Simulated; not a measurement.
# Formation energy of H_i in SiC

An H interstitial, placed behind a C atom, on its antibonding side (H_i) in SiC (P6₃mc), in a supercell of 108 atoms. The energies are r²SCAN results of an electronic-structure code. Formation energies are given with chemical potentials of the pure elements. The solid line is the lowest formation energy, dotted lines continue each charge state, and the slope is the charge.

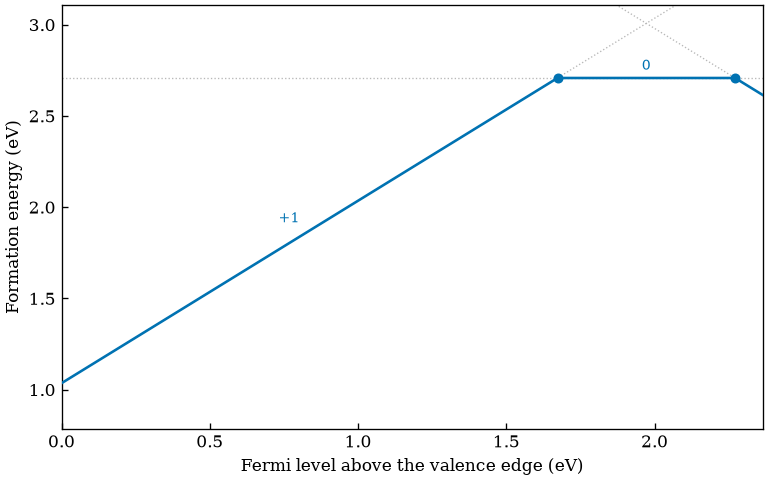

As the Fermi level rises through the gap, the lowest state goes +1 → 0 → −1. The transition levels are ε(+1/0) = 1.67 eV and ε(0/−1) = 2.27 eV above the valence edge. ε(0/−1) lies so close to a band edge that a cell of 108 atoms can't tell it from a shallow level.

Charge states from +1 to −1 were run. Only this site was run; in some charge states another one may be lower. The corrections for finite cell size reach 0.18 eV. The gap is 2.37 eV in r²SCAN, as a rule still less than the measured one. The chemical potential of H is that of the pure element; where a compound with the host's elements holds it more firmly, the true limit is lower, which raises all these energies alike and leaves the levels alone.

Values given without a source come from calculations.

Measured cost of this study's runs, whether or not they are used above, all on 8 threads of Arm Neoverse V2, shared host:

| run | level | formula | atoms | charge | k-mesh | cutoff | runs | wall time |
| --- | --- | --- | --- | --- | --- | --- | --- | --- |
| relaxation of atoms | r2SCAN | Si54HC54 | 109 | -1 | 1×1×1 | 500 eV | 1 | 3.1 min |
| relaxation of atoms | r2SCAN, spin-polarised | Si54HC54 | 109 | 0 | 1×1×1 | 500 eV | 1 | 8.7 min |
| relaxation of atoms | r2SCAN | Si54HC54 | 109 | +1 | 1×1×1 | 500 eV | 1 | 2.3 min |
| relaxation of atoms | r2SCAN, spin-polarised | Si54HC54 | 109 | -1 | 1×1×1 | 500 eV | 1 | 10 min |
| relaxation of atoms and bands | r2SCAN | SiC | 12 | 0 | 3×3×1 | 500 eV | 1 | 33 s |
| SCF, from a saved state | r2SCAN | Si54HC54 | 109 | -1 | 2×2×2 | 500 eV | 1 | 1.8 min |
| SCF, from a saved state | r2SCAN, spin-polarised | Si54HC54 | 109 | 0 | 2×2×2 | 500 eV | 3 | 4 to 4.4 min each |
| SCF and fields at the nuclei, from a saved state | r2SCAN, spin-polarised | Si54HC54 | 109 | 0 | 2×2×2 | 500 eV | 1 | 4.1 min |
| SCF, from a saved state | r2SCAN | Si54HC54 | 109 | +1 | 2×2×2 | 500 eV | 1 | 1.7 min |
| SCF and fields at the nuclei, from a saved state | r2SCAN, spin-polarised | Si54HC54 | 109 | -1 | 2×2×2 | 500 eV | 1 | 4.2 min |
| SCF and bands | r2SCAN | SiC | 12 | 0 | 6×6×2 | 500 eV | 1 | 31 s |
| place-levels (post-processing) | r2SCAN | Si54HC54 | 109 | 0 | – | – | 1 | 0.54 s |

Each time is that of one step. Some steps read the files of earlier runs, which need not all be listed here.
